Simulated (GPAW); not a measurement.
# Monolayer HfSeS: surface electronic structure, part 2 of 5

How far below the vacuum do the levels of monolayer HfSeS lie, and where along the normal do they sit? Spin–orbit coupling is left out of the bands unless a step names it.

GPAW 26.7.0; DFT, LDA, PAW datasets of GPAW, plane waves, scalar-relativistic.

So far, gap on the k-mesh (eV): step 2 (the crystal that the slab is cut from) 0.660.

## (3) Relaxing the atoms

System of this step: HfSeS. The cell holds 3 atoms: 1 Se, 1 Hf and 1 S. Cell: a = 3.702 Å, b = 3.702 Å, c = 17.972 Å, α = 90.0°, β = 90.0°, γ = 120.0°. It derives from HfSeS. How the cell was made: sheets cut from a layered crystal; 1 sheet. Regions: L1, 1 atom (1 Se); L2, 1 atom (1 Hf); L3, 1 atom (1 S). Vacuum lies along c.

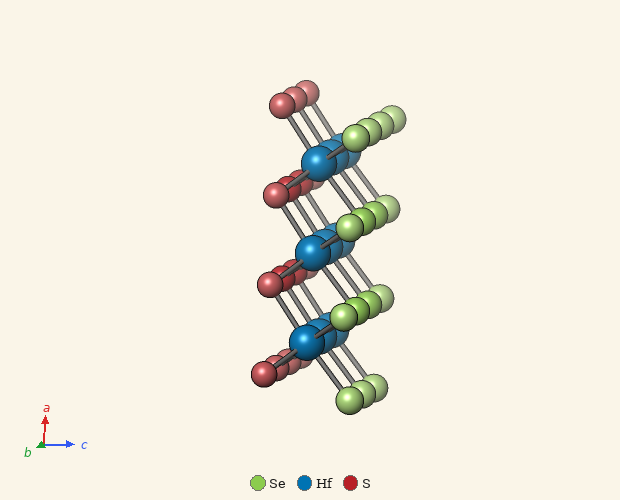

The cell of this step (selenium green, hafnium blue, sulfur red). 2×2×1 cells are drawn. Some periodic images of atoms are drawn too.

Levels and vacuum steps follow bond lengths, so the atoms are relaxed first. A dipole correction cancels the field between unlike faces.

run.py reads:

```python
import json
import numpy as np
from ase import Atoms
from ase.parallel import paropen
from gpaw import GPAW, PW, FermiDirac, Mixer, MixerDif, setup_paths
from ase.constraints import FixAtoms
from ase.optimize import BFGS

atoms = Atoms(['Se', 'Hf', 'S'],
              cell=[[3.702041, 0.0, 0.0], [-1.85102, 3.206061, 0.0], [0.0, 0.0, 17.972498]],
              scaled_positions=[[0.333333, 0.666667, 0.582696], [0.0, 0.0, 0.493771], [0.666667, 0.333333, 0.417304]],
              pbc=(True, True, False))
params = dict(mode=PW(420),
              xc='LDA',
              kpts={'size': (6, 6, 1), 'gamma': True},
              occupations=FermiDirac(0.02),
              nbands=-8,
              maxiter=200,
              txt='gs.txt',
              mixer=Mixer(0.05, 8, 80),
              poissonsolver={'dipolelayer': 'xy'})
atoms.calc = calc = GPAW(**params)
opt = BFGS(atoms, trajectory='relax.traj', logfile='relax.log')
done = opt.run(fmax=0.03, steps=45)
atoms.get_potential_energy()
ef = calc.get_fermi_level()
nk, ns = len(calc.get_ibz_k_points()), calc.get_number_of_spins()
out = dict(free=atoms.get_potential_energy(force_consistent=True), ef=ef, nel=calc.get_number_of_electrons(), cell=atoms.cell[:], frac=atoms.get_scaled_positions(wrap=False),
           eig=[[calc.get_eigenvalues(k, s) for k in range(nk)] for s in range(ns)], forces=atoms.get_forces(apply_constraint=False), done=bool(done))
out['v'] = calc.get_electrostatic_potential().mean(axis=(0, 1))
with paropen('out.json', 'w') as f:
    json.dump(out, f, default=lambda a: a.tolist())
```

Launch:

```console
> OMP_NUM_THREADS=1 mpirun -n 4 gpaw python run.py > run.log
```

Numbers of over 12 decimals in the logs are rounded to 6 here.

Log:

```text
__  _  _
 | _ |_)|_||  |
 |__||  | ||/\| - 26.7.0

units:  Angstrom and eV
cores:  4
OpenMP: True

Versions:

Paths:

Git-hashes:

OMP_NUM_THREADS: 1

Environment variables:
  GPAW_CPUPY:          False
  GPAW_DEBUG:          False
  GPAW_MPI_BACKEND:    cgpaw
  GPAW_MPI_OPTIONS:    None
  GPAW_NO_C_EXTENSION: False
  GPAW_NO_GPU_MPI:     False
  GPAW_TRACE:          False
  GPAW_USE_GPUS:       False

Input parameters:
  mode=PW(ecut=420.0),
  kpts=MonkhorstPack(size=(6, 6, 1), gamma=True),
  maxiter=200,
  mixer=Pulay(name='pulay', nmaxold=8, beta=0.05, weight=80, sigma=0.015, g_ss=None),
  nbands=-8,
  occupations=Occupations(name='fermi-dirac', width=0.02, fixmagmom=False),
  poissonsolver=PoissonSolver(dipolelayer='xy'),
  xc=XC(name='LDA')

Diagonalizing LCAO Hamiltonian
Converting LCAO to pw mode

        Se

       Hf
            S

Atoms  # Å, Bohr magnetons
|   | symbol |         x |        y |         z |    initial magnetic moments |
|---|--------|-----------|----------|-----------|-----------------------------|
| 0 |     Se | -0.000002 | 2.137375 | 10.472503 | ( 0.0000,  0.0000,  0.0000) |
| 1 |     Hf |  0.000000 | 0.000000 |  8.874298 | ( 0.0000,  0.0000,  0.0000) |
| 2 |      S |  1.851023 | 1.068686 |  7.499995 | ( 0.0000,  0.0000,  0.0000) |

Unit cell  # Å
| periodic |         x |        y |         z |   lengths |     angles |
|----------|-----------|----------|-----------|-----------|------------|
|      yes |  3.702041 | 0.000000 |  0.000000 |  3.702041 |  90.000000 |
|      yes | -1.851020 | 3.206061 |  0.000000 |  3.702040 |  90.000000 |
|       no |  0.000000 | 0.000000 | 17.972498 | 17.972498 | 119.999998 |

Number of symmetries: 1
Symmetry operations  # r_c * U_cc + t_c -> r_c
|   | kind |            matrix            |
|---|------|------------------------------|
| 0 |  E   |  1, 0, 0,  0, 1, 0,  0, 0, 1 |

BZ-sampling:
  Number of BZ points: 36
  Number of IBZ points: 20

  Monkhorst-Pack size: [6, 6, 1]
  Monkhorst-Pack shift: [0.083333, 0.083333, 0.0]

K-points  # in reciprocal-cell coordinates
|     |                                coordinates |     weight |
|-----|--------------------------------------------|------------|
|   0 | (  0.00000000,   0.00000000,   0.00000000) | 0.02777778 |
|   1 | (  0.00000000,   0.16666667,   0.00000000) | 0.05555556 |
|   2 | (  0.00000000,   0.33333333,   0.00000000) | 0.05555556 |
|   3 | (  0.00000000,   0.50000000,   0.00000000) | 0.02777778 |
|   4 | (  0.16666667,  -0.33333333,   0.00000000) | 0.05555556 |
|   5 | (  0.16666667,  -0.16666667,   0.00000000) | 0.05555556 |
|   6 | (  0.16666667,   0.00000000,   0.00000000) | 0.05555556 |
|   7 | (  0.16666667,   0.16666667,   0.00000000) | 0.05555556 |
|   8 | (  0.16666667,   0.33333333,   0.00000000) | 0.05555556 |
|   9 | (  0.16666667,   0.50000000,   0.00000000) | 0.05555556 |
| ... |                                            |            |
|  19 | (  0.50000000,   0.50000000,   0.00000000) | 0.02777778 |

Plane wave coefficients: 4182
Cutoff: 420.0 eV

Spin-components: 1 (collinear spins)
Bands:           20
Projectors:      16
Spin-degeneracy: 2
Datatype:        complex128

  Storage: CPU
  Wave functions: 26_732_800 bytes (6_683_200 per core)
  Projectors: 37_425_920 bytes (9_356_480 per core)

Parallelization:
  kpt:    4
  domain: 1
  band:   1

Density:
  Valence electrons: 24.0
  Components: 1
  Grid points: [18 18 90]
  Charge: 0.0  # |e|

Potential:
  Grid points: [18 18 90]

species:
  Se:
    name:    Selenium
    Z:       34.0
    valence: 6
    core:    28
    charge:  0.0  # [|e|]
    file:    Se.LDA.gz
    compensation charges:
      type: gauss
      rc: 0.27  # [Å]
      lmax: 2
    cutoffs:
      filter: 1.77  # [Å]
      core: 2.67  # [Å]
    projectors
    | kind |    occ | energy [eV] | rcut [Å] |
    |------|--------|-------------|----------|
    |   4s |  2.000 |     -17.472 |    0.847 |
    |   4p |  4.000 |      -6.656 |    1.005 |
    |    s |        |       9.739 |    0.847 |
    |    p |        |      20.555 |    1.005 |
    |    d |        |       0.000 |    0.847 |

    Using partial waves for Se as LCAO basis

  Hf:
    name:    Hafnium
    Z:       72.0
    valence: 12
    core:    60
    charge:  0.0  # [|e|]
    file:    Hf.LDA.gz
    compensation charges:
      type: gauss
      rc: 0.41  # [Å]
      lmax: 2
    cutoffs:
      filter: 2.36  # [Å]
      core: 4.02  # [Å]
    projectors
    | kind |    occ | energy [eV] | rcut [Å] |
    |------|--------|-------------|----------|
    |   5s |  2.000 |     -66.988 |    1.397 |
    |   6s |  2.000 |      -5.250 |    1.397 |
    |   5p |  6.000 |     -35.740 |    1.307 |
    |   6p |  0.000 |      -1.470 |    1.307 |
    |   5d |  2.000 |      -2.880 |    1.334 |
    |    d |        |      24.331 |    1.334 |

    Using partial waves for Hf as LCAO basis

  S:
    name:    Sulfur
    Z:       16.0
    valence: 6
    core:    10
    charge:  0.0  # [|e|]
    file:    S.LDA.gz
    compensation charges:
      type: gauss
      rc: 0.24  # [Å]
      lmax: 2
    cutoffs:
      filter: 1.77  # [Å]
      core: 1.66  # [Å]
    projectors
    | kind |    occ | energy [eV] | rcut [Å] |
    |------|--------|-------------|----------|
    |   3s |  2.000 |     -17.278 |    0.974 |
    |   3p |  4.000 |      -7.106 |    0.979 |
    |    s |        |       9.933 |    0.974 |
    |    p |        |      20.105 |    0.979 |
    |    d |        |       0.000 |    0.900 |

    Using partial waves for S as LCAO basis

Reference energy: -486483.086072  # eV

eigensolver:
  PPCG
  Converge bands: occupied
  niter=2

density mixing:
  Pulay-Mixer
  Linear mixing parameters: 0.05
  Old densities: 8
  Fourier metric: weight=80, sigma=0.015

occupation numbers:
  Fermi-Dirac:
    width: 0.0200  # eV

<gpaw.new.pw.poisson.DipoleLayerPWPoissonSolver object at 0x5080d9d74140>
xc functional:
  name: None

Initialization done in: 1.092 s

convergence criteria:
- Maximum [total energy] change in last 3 cyles: 0.0005 eV / valence electron
- Maximum integral of absolute [dens]ity change: 0.0001 electrons / valence electron
- Maximum integral of absolute [eigenst]ate change: 4e-08 eV^2 / valence electron
maximum number of iterations: 200

SCF iterations
|iter     |     time |      energy | eigst |  dens |
|---------|----------|-------------|-------|-------|
|iter:   1|       0s |  -22.057242 | -0.14 |       |
|iter:   2|       1s |  -21.898677 | -1.69 | -1.04 |
|iter:   3|       2s |  -21.400402 | -1.45 | -1.09 |
|iter:   4|       3s |  -21.359723 | -2.40 | -1.39 |
[...]
Energy contributions:
  Kinetic:          19.216714
  Coulomb:         -21.605564
  Zero:             -0.445879
  External:          0.000000
  Xc:              -18.501400
  Entropy:          -0.000000
  Spinorbit:         0.000000
  ----------------------------
  Free energy:     -21.336129
  Extrapolated:    -21.336129

dipole moment: (6.261095, 11.960785, -0.003811)  # |e|*Ang

Fermi level: -1.811
Eigenvalues  # (at kpt = [0.000, 0.000, 0.000])
| band index |      eig [eV] | occ [0-2] |
|------------|---------------|-----------|
[...]
|        ... |               |           |
[...]
Gap: 0.774 eV
Transition (v -> c):
  (s=0, k=0, n=11, [0.00, 0.00, 0.00]) -> (s=0, k=19, n=12, [0.50, 0.50, 0.00])
Direct/indirect transitions are different
Direct gap: 1.487 eV
Transition at: (s=0, k=0, n=11, [0.00, 0.00, 0.00])
vacuum-level: 3.818  # V
Workfunctions: 5.657, 5.602 eV (top, bottom)

Forces  # eV/Ang
|        x |        y |        z |
|----------|----------|----------|
|  0.00001 | -0.00000 | -0.24993 |  # Se   0
|  0.00000 | -0.00000 | -0.03852 |  # Hf   1
| -0.00001 |  0.00001 |  0.28722 |  # S    2

Force computation time: 0.073  # s

        Se

       Hf
            S

Atoms  # Å, Bohr magnetons
|   | symbol |         x |         y |         z |    initial magnetic moments |
|---|--------|-----------|-----------|-----------|-----------------------------|
| 0 |     Se | -0.000000 |  2.137375 | 10.438762 | ( 0.0000,  0.0000,  0.0000) |
| 1 |     Hf |  0.000000 | -0.000001 |  8.868940 | ( 0.0000,  0.0000,  0.0000) |
| 2 |      S |  1.851021 |  1.068687 |  7.538854 | ( 0.0000,  0.0000,  0.0000) |

Unit cell  # Å
| periodic |         x |        y |         z |   lengths |     angles |
|----------|-----------|----------|-----------|-----------|------------|
|      yes |  3.702041 | 0.000000 |  0.000000 |  3.702041 |  90.000000 |
|      yes | -1.851020 | 3.206061 |  0.000000 |  3.702040 |  90.000000 |
|       no |  0.000000 | 0.000000 | 17.972498 | 17.972498 | 119.999998 |

Initialization done in: 0.145 s

convergence criteria:
- Maximum [total energy] change in last 3 cyles: 0.0005 eV / valence electron
- Maximum integral of absolute [dens]ity change: 0.0001 electrons / valence electron
- Maximum integral of absolute [eigenst]ate change: 4e-08 eV^2 / valence electron
maximum number of iterations: 200

SCF iterations
|iter     |     time |      energy | eigst |  dens |
|---------|----------|-------------|-------|-------|
|iter:   1|      20s |  -21.398163 | -2.10 |       |
|iter:   2|      21s |  -21.382614 | -3.67 | -1.93 |
|iter:   3|      22s |  -21.356897 | -2.98 | -2.03 |
|iter:   4|      22s |  -21.348165 | -3.31 | -2.32 |
|iter:   5|      23s |  -21.344647 | -3.70 | -2.55 |
|iter:   6|      24s |  -21.342520c| -4.04 | -2.55 |
|iter:   7|      25s |  -21.341812c| -4.18 | -2.72 |
|iter:   8|      25s |  -21.341755c| -5.43 | -3.11 |
|iter:   9|      26s |  -21.341740c| -5.65 | -3.30 |
|iter:  10|      27s |  -21.341736c| -6.88 | -3.79 |
|iter:  11|      28s |  -21.341735c| -6.93 | -4.03c|
|iter:  12|      28s |  -21.341735c| -7.45c| -4.47c|

Converged in 12 steps
SCF loop duration: 8.770 s (0.731 s/step)
Energy contributions relative to reference atoms: (reference = -486483.086072)

Energy contributions:
  Kinetic:          22.892500
  Coulomb:         -24.661907
  Zero:             -0.448416
  External:          0.000000
  Xc:              -19.123913
  Entropy:          -0.000000
  Spinorbit:         0.000000
  ----------------------------
  Free energy:     -21.341735
  Extrapolated:    -21.341735

dipole moment: (6.257682, 11.958667, -0.008171)  # |e|*Ang

Fermi level: -1.777
Eigenvalues  # (at kpt = [0.000, 0.000, 0.000])
| band index |      eig [eV] | occ [0-2] |
|------------|---------------|-----------|
[...]
|        ... |               |           |
[...]
Gap: 0.854 eV
Transition (v -> c):
  (s=0, k=0, n=11, [0.00, 0.00, 0.00]) -> (s=0, k=19, n=12, [0.50, 0.50, 0.00])
Direct/indirect transitions are different
Direct gap: 1.479 eV
Transition at: (s=0, k=0, n=11, [0.00, 0.00, 0.00])
vacuum-level: 3.811  # V
Workfunctions: 5.649, 5.527 eV (top, bottom)

Forces  # eV/Ang
|        x |        y |        z |
|----------|----------|----------|
|  0.00000 | -0.00000 |  0.06742 |  # Se   0
| -0.00000 | -0.00000 |  0.04978 |  # Hf   1
| -0.00000 |  0.00000 | -0.11325 |  # S    2

Force computation time: 0.074  # s

        Se

       Hf
            S

Atoms  # Å, Bohr magnetons
|   | symbol |         x |         y |         z |    initial magnetic moments |
|---|--------|-----------|-----------|-----------|-----------------------------|
| 0 |     Se | -0.000000 |  2.137375 | 10.446238 | ( 0.0000,  0.0000,  0.0000) |
| 1 |     Hf |  0.000000 | -0.000001 |  8.870508 | ( 0.0000,  0.0000,  0.0000) |
| 2 |      S |  1.851021 |  1.068687 |  7.529885 | ( 0.0000,  0.0000,  0.0000) |

Unit cell  # Å
| periodic |         x |        y |         z |   lengths |     angles |
|----------|-----------|----------|-----------|-----------|------------|
|      yes |  3.702041 | 0.000000 |  0.000000 |  3.702041 |  90.000000 |
|      yes | -1.851020 | 3.206061 |  0.000000 |  3.702040 |  90.000000 |
|       no |  0.000000 | 0.000000 | 17.972498 | 17.972498 | 119.999998 |

Initialization done in: 0.145 s

convergence criteria:
- Maximum [total energy] change in last 3 cyles: 0.0005 eV / valence electron
- Maximum integral of absolute [dens]ity change: 0.0001 electrons / valence electron
- Maximum integral of absolute [eigenst]ate change: 4e-08 eV^2 / valence electron
maximum number of iterations: 200

SCF iterations
|iter     |     time |      energy | eigst |  dens |
|---------|----------|-------------|-------|-------|
|iter:   1|      29s |  -21.346316c| -3.26 |       |
|iter:   2|      30s |  -21.345209c| -4.80 | -2.51 |
|iter:   3|      30s |  -21.343619c| -4.29 | -2.62 |
|iter:   4|      31s |  -21.342945c| -4.40 | -2.89 |
|iter:   5|      32s |  -21.342691c| -4.84 | -3.11 |
|iter:   6|      33s |  -21.342579c| -5.36 | -3.22 |
|iter:   7|      34s |  -21.342530c| -5.57 | -3.31 |
|iter:   8|      34s |  -21.342529c| -6.75 | -3.78 |
|iter:   9|      35s |  -21.342528c| -7.05 | -3.88 |
|iter:  10|      36s |  -21.342528c| -7.99c| -4.42c|

Converged in 10 steps
SCF loop duration: 7.557 s (0.756 s/step)
Energy contributions relative to reference atoms: (reference = -486483.086072)

Energy contributions:
  Kinetic:          21.906512
  Coulomb:         -23.840282
  Zero:             -0.447756
  External:          0.000000
  Xc:              -18.961001
  Entropy:          -0.000000
  Spinorbit:         0.000000
  ----------------------------
  Free energy:     -21.342528
  Extrapolated:    -21.342528

dipole moment: (6.258792, 11.959267, -0.006350)  # |e|*Ang

Fermi level: -1.796
Eigenvalues  # (at kpt = [0.000, 0.000, 0.000])
| band index |      eig [eV] | occ [0-2] |
|------------|---------------|-----------|
[...]
|        ... |               |           |
[...]
|         12 |        -0.724 |     0.000 |
|         13 |        -0.724 |     0.000 |
|         14 |         0.057 |     0.000 |
|         15 |         2.414 |     0.000 |
|         16 |         3.216 |     0.000 |
|         17 |         3.216 |     0.000 |
|         18 |         3.263 |     0.000 |
|         19 |         3.554 |     0.000 |

Gap: 0.834 eV
Transition (v -> c):
  (s=0, k=0, n=11, [0.00, 0.00, 0.00]) -> (s=0, k=19, n=12, [0.50, 0.50, 0.00])
Direct/indirect transitions are different
Direct gap: 1.483 eV
Transition at: (s=0, k=0, n=11, [0.00, 0.00, 0.00])
vacuum-level: 3.813  # V
Workfunctions: 5.659, 5.558 eV (top, bottom)

Forces  # eV/Ang
|        x |        y |        z |
|----------|----------|----------|
|  0.00000 | -0.00000 | -0.00796 |  # Se   0
| -0.00000 | -0.00000 |  0.01870 |  # Hf   1
| -0.00000 |  0.00000 | -0.00721 |  # S    2

Force computation time: 0.073  # s
```

It took 39 s on 4 MPI ranks of Arm Neoverse V1, shared host.

Step by step:

```tsv
step	energy less that of the first step (eV)	largest force (eV/Å)
1	0.0000	0.3281
2	-0.0026	0.2872
3	-0.0082	0.1132
4	-0.0090	0.0187
```

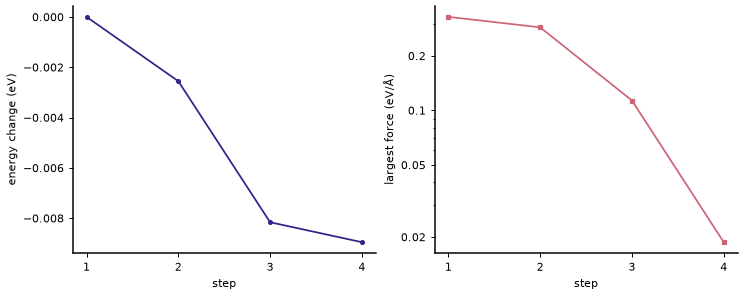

Energy and largest force along the relaxation.

The atoms that moved most (Å):

```tsv
atom	dx	dy	dz	length
S3	0.000	0.000	0.030	0.030
Se1	0.000	0.000	-0.026	0.026
```

Final coordinates:

```
Se Hf S
1.0
     3.70204    0.00000    0.00000
    -1.85102    3.20606    0.00000
     0.00000    0.00000   17.97250
Se Hf S
1 1 1
Direct
  0.33333 0.66667 0.58123
  0.00000 0.00000 0.49356
  0.66667 0.33333 0.41897
```

This step gave:

* free energy: -21.34 eV
* Fermi energy: -1.796 eV
* gap on the k-mesh: 0.8342 eV
* ionisation potential, upper face: 6.071 eV
* upper vacuum level less the lowest empty level (Kohn–Sham affinity): 5.236 eV
* ionisation potential, lower face: 5.969 eV

The relaxation ends 3.0 meV an atom lower, with a reported largest force of 0.019 eV/Å.

(Part 2 of 5 ends here.)

[Logs are printed without paths, hosts, clocks, repeated set-up lines and the standing remarks that a program may print on its own settings, such as how far it seeks lower states.]

[Hosts, paths, dates, database ids (printed as entryN), source tags and the programs' standing remarks are cut or masked in the printed files.]

[Maps of the electrostatic potential energy from the unnamed code leave out the sawtooth potential of an applied field or a dipole correction, so their vacuum need not be flat; work functions include it.]
